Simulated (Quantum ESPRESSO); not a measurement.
**Geometry relaxation of HfRu (part 1 of 2)**

The run: geometry relaxation of HfRu (P1, 4 atoms in the cell). Method and program: Kohn-Sham DFT of a periodic cell, WC, PseudoDojo 0.4.1 SR PBEsol standard, no spin polarisation (Quantum ESPRESSO 7.5).

The structure derives from an entry of the Crystallography Open Database.

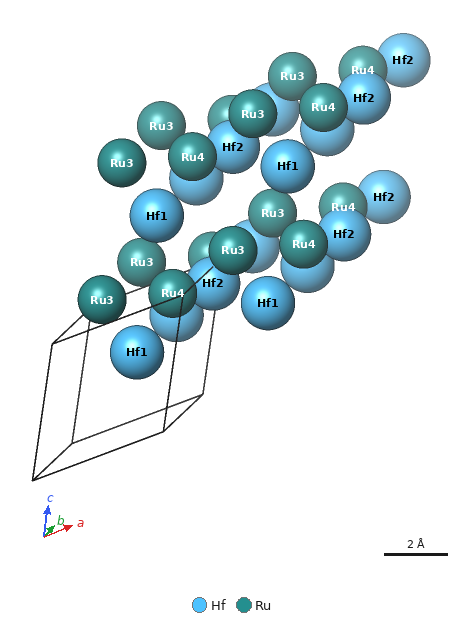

Fig. 1: The starting structure (spheres-only view of the cell of the calculation, set on other vectors, repeated 2 × 2 × 2, seen slightly off an axis; atoms are numbered from 1 in the order of the input). An atom can appear more than once, as a periodic image.

**Summary**

| quantity | value |
| --- | --- |
| outcome | converged |
| space group (tolerance 0.01 Å) | P1 (1) → Pm-3m (221) |
| electrons treated | 56 |
| free energy | −8577.4401 eV |
| Fermi energy | 19.513 eV |
| gap on the k-point mesh | 0.06 eV |
| final volume | 67.08 Å³ |
| largest force (length of the vector) at the end | 0.007 eV/Å |
| final cell | a = 4.561 Å, b = 4.561 Å, c = 4.561 Å, α = 60.00°, β = 60.00°, γ = 60.00° |
| hardware | 1 thread of Intel Xeon (Sapphire Rapids), 16 GiB of memory available, shared host |
| wall time | 10 min |
| peak memory | 0.14 GiB |

**Remarks**

Further notes kept with the run: potentials made for another functional. Points of doubt noted for this run: coarse mesh; potentials made for another functional. So coarse a mesh can miss the band edges, so the true gap of this method can be much smaller, or zero. Spin–orbit coupling is left out, which matters for Hf. The k-point mesh is coarse for a cell of this size, so the results may not be converged.

**Input file**
```
&CONTROL
  calculation = 'relax'
  prefix = 'pwscf'
  outdir = './tmp'
  pseudo_dir = './pseudo'
  tprnfor = .true.
  disk_io = 'low'
  nstep = 40
  forc_conv_thr = 0.0004
  etot_conv_thr = 1d-05
/
&SYSTEM
  ibrav = 0
  A = 4.56083874
  nat = 4
  ntyp = 2
  ecutwfc = 84
  nbnd = 38
  input_dft = 'wc'
  occupations = 'smearing'
  smearing = 'fd'
  degauss = 0.00999582
/
&ELECTRONS
  conv_thr = 8d-10
  electron_maxstep = 120
  mixing_beta = 0.5
/
&IONS
  ion_dynamics = 'bfgs'
/
ATOMIC_SPECIES
Hf   178.4900 Hf.upf
Ru   101.0700 Ru.upf
CELL_PARAMETERS alat
  -0.7071067810    0.0000000000   -0.7071067810
   0.0000000000   -0.7071067810   -0.7071067810
  -0.7071067810   -0.7071067810    0.0000000000
ATOMIC_POSITIONS alat
Hf    -0.7864812001   -0.6612674950   -0.5968909945
Hf    -1.2675625642   -0.7623663132   -0.8478077863
Ru    -0.3705393823   -0.2575194508   -0.4426576696
Ru    -1.1109507583   -1.1472738578   -0.9410706664
K_POINTS automatic
3 3 3 0 0 0
```

Command:
```bash
OMP_NUM_THREADS=1 pw.x -in pw.in > pw.out
```

**The program's output**
```
This program is part of the open-source Quantum ESPRESSO suite
     for quantum simulation of materials; please cite
         "P. Giannozzi et al., J. Phys.:Condens. Matter 21 395502 (2009);
         "P. Giannozzi et al., J. Phys.:Condens. Matter 29 465901 (2017);
         "P. Giannozzi et al., J. Chem. Phys. 152 154105 (2020);
          URL
     in publications or presentations arising from this work. More details at

     IMPORTANT: XC functional enforced from input :
     Exchange-correlation= WC
                           (   1   4  11   4   0   0   0)
     Any further DFT definition will be discarded
     Please, verify this is what you really want

     G-vector sticks info
     --------------------
     sticks:   dense  smooth     PW     G-vecs:    dense   smooth      PW
     Sum        1723    1723    475                47183    47183    6855

     Using Slab Decomposition

     bravais-lattice index     =            0
     lattice parameter (alat)  =       8.6187  a.u.
     unit-cell volume          =     452.7055 (a.u.)^3
     number of atoms/cell      =            4
     number of atomic types    =            2
     number of electrons       =        56.00
     number of Kohn-Sham states=           38
     kinetic-energy cutoff     =      84.0000  Ry
     charge density cutoff     =     336.0000  Ry
     scf convergence threshold =      8.0E-10
     mixing beta               =       0.5000
     number of iterations used =            8  plain     mixing
     energy convergence thresh.=      1.0E-05
     force convergence thresh. =      4.0E-04
     Exchange-correlation= WC
                           (   1   4  11   4   0   0   0)
     nstep                     =           40

     celldm(1)=   8.618736  celldm(2)=   0.000000  celldm(3)=   0.000000
     celldm(4)=   0.000000  celldm(5)=   0.000000  celldm(6)=   0.000000

     crystal axes: (cart. coord. in units of alat)
               a(1) = (  -0.707107   0.000000  -0.707107 )
               a(2) = (   0.000000  -0.707107  -0.707107 )
               a(3) = (  -0.707107  -0.707107   0.000000 )

     reciprocal axes: (cart. coord. in units 2 pi/alat)
               b(1) = ( -0.707107  0.707107 -0.707107 )
               b(2) = (  0.707107 -0.707107 -0.707107 )
               b(3) = ( -0.707107 -0.707107  0.707107 )

     PseudoPot. # 1 for Hf read from file:
     Hf.upf
     Pseudo is Norm-conserving + core correction, Zval = 12.0
     Generated using ONCVPSP code by D. R. Hamann
     Using radial grid of 1656 points,  8 beta functions with:
                l(1) =   0
                l(2) =   0
                l(3) =   1
                l(4) =   1
                l(5) =   2
                l(6) =   2
                l(7) =   3
                l(8) =   3

     PseudoPot. # 2 for Ru read from file:
     Ru.upf
     Pseudo is Norm-conserving + core correction, Zval = 16.0
     Generated using ONCVPSP code by D. R. Hamann
     Using radial grid of 1584 points,  6 beta functions with:
                l(1) =   0
                l(2) =   0
                l(3) =   1
                l(4) =   1
                l(5) =   2
                l(6) =   2

     atomic species   valence    mass     pseudopotential
     Hf               12.00   178.49000     Hf( 1.00)
     Ru               16.00   101.07000     Ru( 1.00)

     No symmetry found

   Cartesian axes

     site n.     atom                  positions (alat units)
         1        Hf     tau(   1) = (  -0.7864812  -0.6612675  -0.5968910  )
         2        Hf     tau(   2) = (  -1.2675626  -0.7623663  -0.8478078  )
         3        Ru     tau(   3) = (  -0.3705394  -0.2575195  -0.4426577  )
         4        Ru     tau(   4) = (  -1.1109508  -1.1472739  -0.9410707  )

     number of k points=    14  Fermi-Dirac smearing, width (Ry)=  0.0100
                       cart. coord. in units 2pi/alat
        k(    1) = (   0.0000000   0.0000000   0.0000000), wk =   0.0740741
        k(    2) = (  -0.2357023  -0.2357023   0.2357023), wk =   0.1481481
        k(    3) = (  -0.0000000  -0.4714045   0.0000000), wk =   0.1481481
        k(    4) = (   0.4714045   0.0000000  -0.4714045), wk =   0.1481481
        k(    5) = (   0.2357023   0.2357023   0.2357023), wk =   0.1481481
        k(    6) = (   0.2357023  -0.2357023  -0.2357023), wk =   0.1481481
        k(    7) = (  -0.2357023   0.2357023  -0.2357023), wk =   0.1481481
        k(    8) = (  -0.4714045  -0.0000000   0.0000000), wk =   0.1481481
        k(    9) = (  -0.0000000   0.0000000  -0.4714045), wk =   0.1481481
        k(   10) = (  -0.4714045  -0.0000000  -0.4714045), wk =   0.1481481
        k(   11) = (  -0.0000000   0.4714045   0.4714045), wk =   0.1481481
        k(   12) = (  -0.0000000  -0.4714045   0.4714045), wk =   0.1481481
        k(   13) = (  -0.4714045  -0.4714045   0.0000000), wk =   0.1481481
        k(   14) = (  -0.4714045   0.4714045  -0.0000000), wk =   0.1481481

     Dense  grid:    47183 G-vectors     FFT dimensions: (  54,  54,  54)

     Initial potential from superposition of free atoms

     starting charge      55.9952, renormalised to      56.0000
     Starting wfcs are   40 randomized atomic wfcs

     Self-consistent Calculation

     iteration #  1     ecut=    84.00 Ry     beta= 0.50
     Davidson diagonalization with overlap
     ethr =  1.00E-02,  avg # of iterations =  3.8

     Threshold (ethr) on eigenvalues was too large:
     Diagonalizing with lowered threshold

     Davidson diagonalization with overlap
     ethr =  8.56E-04,  avg # of iterations =  1.2

     total energy              =    -629.31885500 Ry
     estimated scf accuracy    <       0.51383386 Ry

     iteration #  2     ecut=    84.00 Ry     beta= 0.50
     Davidson diagonalization with overlap
     ethr =  9.18E-04,  avg # of iterations =  2.5

     total energy              =    -629.33636350 Ry
     estimated scf accuracy    <       0.98274571 Ry

     iteration #  3     ecut=    84.00 Ry     beta= 0.50
     Davidson diagonalization with overlap
     ethr =  9.18E-04,  avg # of iterations =  2.0

     total energy              =    -629.49103118 Ry
     estimated scf accuracy    <       0.09359762 Ry

     iteration #  4     ecut=    84.00 Ry     beta= 0.50
     Davidson diagonalization with overlap
     ethr =  1.67E-04,  avg # of iterations =  3.2

     total energy              =    -629.50166545 Ry
     estimated scf accuracy    <       0.01456067 Ry

     iteration #  5     ecut=    84.00 Ry     beta= 0.50
     Davidson diagonalization with overlap
     ethr =  2.60E-05,  avg # of iterations =  6.8

     total energy              =    -629.50394769 Ry
     estimated scf accuracy    <       0.01139835 Ry

     iteration #  6     ecut=    84.00 Ry     beta= 0.50
     Davidson diagonalization with overlap
     ethr =  2.04E-05,  avg # of iterations =  1.1

     total energy              =    -629.50518890 Ry
     estimated scf accuracy    <       0.00020238 Ry

     iteration #  7     ecut=    84.00 Ry     beta= 0.50
     Davidson diagonalization with overlap
     ethr =  3.61E-07,  avg # of iterations =  4.7

     total energy              =    -629.50523800 Ry
     estimated scf accuracy    <       0.00002505 Ry

     iteration #  8     ecut=    84.00 Ry     beta= 0.50
     Davidson diagonalization with overlap
     ethr =  4.47E-08,  avg # of iterations =  2.6

     total energy              =    -629.50524242 Ry
     estimated scf accuracy    <       0.00000351 Ry

     iteration #  9     ecut=    84.00 Ry     beta= 0.50
     Davidson diagonalization with overlap
     ethr =  6.27E-09,  avg # of iterations =  2.3

     total energy              =    -629.50524291 Ry
     estimated scf accuracy    <       0.00000015 Ry

     iteration # 10     ecut=    84.00 Ry     beta= 0.50
     Davidson diagonalization with overlap
     ethr =  2.75E-10,  avg # of iterations =  4.0

     total energy              =    -629.50524296 Ry
     estimated scf accuracy    <       0.00000002 Ry

[... 138 further cycles ...]
     iteration #  7     ecut=    84.00 Ry     beta= 0.50
     Davidson diagonalization with overlap
     ethr =  7.86E-12,  avg # of iterations =  2.2

     total energy              =    -630.43021647 Ry
     estimated scf accuracy    <          1.3E-10 Ry

     iteration #  8     ecut=    84.00 Ry     beta= 0.50
     Davidson diagonalization with overlap
     ethr =  2.38E-13,  avg # of iterations =  2.5

     End of self-consistent calculation

          k = 0.0000 0.0000 0.0000 (  5961 PWs)   bands (ev):

   -53.1220 -53.1048 -42.5593 -42.5114 -23.2033 -23.2033 -23.2033 -23.1341
   -23.1341 -23.1341 -11.3863 -11.3863 -11.3863 -11.0584 -11.0584 -11.0584
    11.4372  14.3999  14.3999  16.4200  16.4200  16.4200  17.5167  17.5167
    17.5167  17.7574  17.7574  17.7574  19.5172  19.5172  21.4872  21.4872
    25.0794  25.0795  25.0795  25.6731  25.6731  26.2816

          k =-0.2357-0.2357 0.2357 (  5888 PWs)   bands (ev):

   -53.1175 -53.1089 -42.5483 -42.5239 -23.1888 -23.1873 -23.1873 -23.1526
   -23.1526 -23.1463 -11.3030 -11.3030 -11.2947 -11.1671 -11.1398 -11.1398
    13.0812  15.4035  15.4036  15.5914  16.3759  16.3759  16.4649  17.0284
    17.0284  17.1947  17.1948  17.9102  20.6786  20.6786  21.3031  21.3031
    21.5544  23.2573  23.2574  23.4350  23.4351  25.1107

          k =-0.0000-0.4714 0.0000 (  5866 PWs)   bands (ev):

   -53.1174 -53.1089 -42.5489 -42.5238 -23.2175 -23.2175 -23.1952 -23.1351
   -23.1249 -23.1248 -11.3802 -11.3802 -11.3693 -11.1051 -11.0515 -11.0515
    13.5824  14.6711  14.8705  15.4610  15.6001  16.1861  16.1861  17.6292
    17.6292  18.2886  19.3850  19.4607  19.6642  19.6642  20.1493  21.3510
    21.5249  21.5249  22.6947  23.9372  25.1376  25.5109

          k = 0.4714 0.0000-0.4714 (  5902 PWs)   bands (ev):

   -53.1131 -53.1131 -42.5368 -42.5365 -23.2171 -23.2001 -23.1933 -23.1459
   -23.1422 -23.1171 -11.4298 -11.3304 -11.3011 -11.1351 -11.1178 -11.0267
    14.1994  14.9931  15.0946  15.5645  16.2218  16.5633  16.7354  17.1242
    17.3071  17.3391  17.8885  17.9886  20.1964  20.4010  20.4146  20.9683
    21.2814  21.5090  23.1639  23.6964  24.1698  24.9930

          k = 0.2357 0.2357 0.2357 (  5888 PWs)   bands (ev):

   -53.1175 -53.1089 -42.5483 -42.5239 -23.1888 -23.1873 -23.1873 -23.1526
   -23.1526 -23.1463 -11.3030 -11.3030 -11.2947 -11.1671 -11.1398 -11.1398
    13.0812  15.4035  15.4036  15.5914  16.3758  16.3758  16.4649  17.0284
    17.0284  17.1948  17.1948  17.9102  20.6786  20.6786  21.3031  21.3031
    21.5544  23.2574  23.2575  23.4348  23.4349  25.1107

          k = 0.2357-0.2357-0.2357 (  5888 PWs)   bands (ev):

   -53.1175 -53.1089 -42.5483 -42.5239 -23.1888 -23.1873 -23.1873 -23.1526
   -23.1526 -23.1463 -11.3030 -11.3030 -11.2947 -11.1671 -11.1398 -11.1398
    13.0812  15.4035  15.4036  15.5914  16.3758  16.3758  16.4648  17.0284
    17.0284  17.1947  17.1948  17.9102  20.6786  20.6786  21.3031  21.3031
    21.5544  23.2573  23.2573  23.4351  23.4351  25.1107

          k =-0.2357 0.2357-0.2357 (  5888 PWs)   bands (ev):

   -53.1175 -53.1089 -42.5483 -42.5239 -23.1888 -23.1873 -23.1873 -23.1526
   -23.1526 -23.1463 -11.3030 -11.3030 -11.2947 -11.1671 -11.1398 -11.1398
    13.0812  15.4035  15.4036  15.5914  16.3758  16.3758  16.4648  17.0284
    17.0284  17.1947  17.1948  17.9102  20.6786  20.6786  21.3031  21.3031
    21.5544  23.2573  23.2574  23.4350  23.4351  25.1107

          k =-0.4714-0.0000 0.0000 (  5866 PWs)   bands (ev):

   -53.1174 -53.1089 -42.5489 -42.5238 -23.2175 -23.2175 -23.1952 -23.1351
   -23.1249 -23.1249 -11.3802 -11.3802 -11.3693 -11.1051 -11.0515 -11.0515
    13.5824  14.6711  14.8705  15.4610  15.6001  16.1861  16.1861  17.6292
    17.6292  18.2886  19.3851  19.4606  19.6642  19.6642  20.1493  21.3510
    21.5249  21.5249  22.6946  23.9372  25.1376  25.5109

          k =-0.0000 0.0000-0.4714 (  5866 PWs)   bands (ev):

   -53.1174 -53.1089 -42.5489 -42.5238 -23.2175 -23.2175 -23.1952 -23.1351
   -23.1249 -23.1248 -11.3802 -11.3802 -11.3693 -11.1051 -11.0515 -11.0515
    13.5824  14.6711  14.8704  15.4610  15.6001  16.1861  16.1861  17.6292
    17.6292  18.2886  19.3852  19.4605  19.6642  19.6642  20.1493  21.3510
    21.5249  21.5250  22.6947  23.9372  25.1376  25.5109

          k =-0.4714-0.0000-0.4714 (  5902 PWs)   bands (ev):

   -53.1131 -53.1131 -42.5368 -42.5364 -23.2171 -23.2001 -23.1933 -23.1459
   -23.1422 -23.1171 -11.4298 -11.3304 -11.3011 -11.1351 -11.1178 -11.0267
    14.1994  14.9930  15.0946  15.5645  16.2218  16.5634  16.7354  17.1241
    17.3069  17.3393  17.8885  17.9886  20.1964  20.4025  20.4130  20.9683
    21.2814  21.5090  23.1639  23.6964  24.1698  24.9930

          k =-0.0000 0.4714 0.4714 (  5902 PWs)   bands (ev):

   -53.1131 -53.1131 -42.5368 -42.5365 -23.2171 -23.2001 -23.1933 -23.1459
   -23.1422 -23.1172 -11.4298 -11.3304 -11.3011 -11.1351 -11.1178 -11.0267
    14.1994  14.9931  15.0946  15.5645  16.2218  16.5633  16.7355  17.1242
    17.3070  17.3391  17.8885  17.9886  20.1963  20.4031  20.4125  20.9683
    21.2814  21.5090  23.1639  23.6964  24.1698  24.9930

          k =-0.0000-0.4714 0.4714 (  5902 PWs)   bands (ev):

   -53.1131 -53.1131 -42.5367 -42.5365 -23.2171 -23.2001 -23.1933 -23.1459
   -23.1422 -23.1172 -11.4298 -11.3304 -11.3011 -11.1351 -11.1178 -11.0267
    14.1994  14.9931  15.0946  15.5645  16.2219  16.5633  16.7354  17.1242
    17.3068  17.3394  17.8885  17.9886  20.1964  20.4023  20.4132  20.9683
    21.2814  21.5090  23.1639  23.6964  24.1698  24.9930

          k =-0.4714-0.4714 0.0000 (  5902 PWs)   bands (ev):

   -53.1131 -53.1131 -42.5368 -42.5364 -23.2171 -23.2001 -23.1933 -23.1459
   -23.1422 -23.1172 -11.4298 -11.3304 -11.3011 -11.1351 -11.1178 -11.0267
    14.1994  14.9930  15.0946  15.5645  16.2218  16.5634  16.7354  17.1241
    17.3066  17.3396  17.8885  17.9886  20.1964  20.4026  20.4130  20.9683
    21.2814  21.5090  23.1639  23.6964  24.1698  24.9930

          k =-0.4714 0.4714-0.0000 (  5902 PWs)   bands (ev):

   -53.1132 -53.1131 -42.5368 -42.5365 -23.2171 -23.2001 -23.1933 -23.1459
   -23.1422 -23.1172 -11.4298 -11.3304 -11.3011 -11.1351 -11.1178 -11.0267
    14.1994  14.9931  15.0946  15.5645  16.2219  16.5633  16.7355  17.1242
    17.3071  17.3391  17.8886  17.9886  20.1963  20.4009  20.4147  20.9683
    21.2814  21.5090  23.1639  23.6964  24.1698  24.9930

     the Fermi energy is    19.5127 ev

!    total energy              =    -630.43021647 Ry
     estimated scf accuracy    <          1.1E-11 Ry
     smearing contrib. (-TS)   =      -0.01243455 Ry
     internal energy E=F+TS    =    -630.41778192 Ry

     The total energy is F=E-TS. E is the sum of the following terms:
     one-electron contribution =    -126.60506572 Ry
     hartree contribution      =      95.02907877 Ry
     xc contribution           =    -125.33505757 Ry
     ewald contribution        =    -473.50673740 Ry

     convergence has been achieved in   8 iterations

     Forces acting on atoms (cartesian axes, Ry/au):

     atom    1 type  1   force =     0.00058276    0.00016625    0.00027529
     atom    2 type  1   force =    -0.00081709   -0.00036924   -0.00023857
     atom    3 type  2   force =     0.00030356   -0.00014652   -0.00010236
     atom    4 type  2   force =    -0.00006923    0.00034950    0.00006564

     Total force =     0.001249     Total SCF correction =     0.000007
     Energy error            =      8.3E-06 Ry
     Gradient error          =      8.2E-04 Ry/Bohr

     number of scf cycles    =  15
     number of bfgs steps    =  14

     energy             old  =    -630.4302082091 Ry
     energy             new  =    -630.4302164653 Ry

     CASE: energy            _new < energy            _old

     new trust radius        =       0.0022509072 bohr
     new conv_thr            =            8.0E-12 Ry

ATOMIC_POSITIONS (alat)
Hf              -0.7071375980       -0.7070520263       -0.7071864120
Hf              -1.4140982033       -0.7070907771       -0.7070907794
Ru              -0.3536455256       -0.3535046290       -0.3535522537
Ru              -1.0606525781       -1.0607796845       -1.0605976717

     NEW-OLD atomic charge density approx. for the potential

     Self-consistent Calculation

     iteration #  1     ecut=    84.00 Ry     beta= 0.50
     Davidson diagonalization with overlap
     ethr =  1.00E-06,  avg # of iterations =  3.0

     Threshold (ethr) on eigenvalues was too large:
     Diagonalizing with lowered threshold

     Davidson diagonalization with overlap
     ethr =  1.62E-09,  avg # of iterations =  4.6

     total energy              =    -630.43021887 Ry
     estimated scf accuracy    <       0.00000094 Ry

     iteration #  2     ecut=    84.00 Ry     beta= 0.50
     Davidson diagonalization with overlap
     ethr =  1.68E-09,  avg # of iterations =  2.0

     total energy              =    -630.43021900 Ry
     estimated scf accuracy    <       0.00000009 Ry

     iteration #  3     ecut=    84.00 Ry     beta= 0.50
     Davidson diagonalization with overlap
     ethr =  1.67E-10,  avg # of iterations =  2.0

     total energy              =    -630.43021899 Ry
     estimated scf accuracy    <       0.00000008 Ry

     iteration #  4     ecut=    84.00 Ry     beta= 0.50
     Davidson diagonalization with overlap
     ethr =  1.34E-10,  avg # of iterations =  2.2

     total energy              =    -630.43021899 Ry
     estimated scf accuracy    <       0.00000021 Ry
```
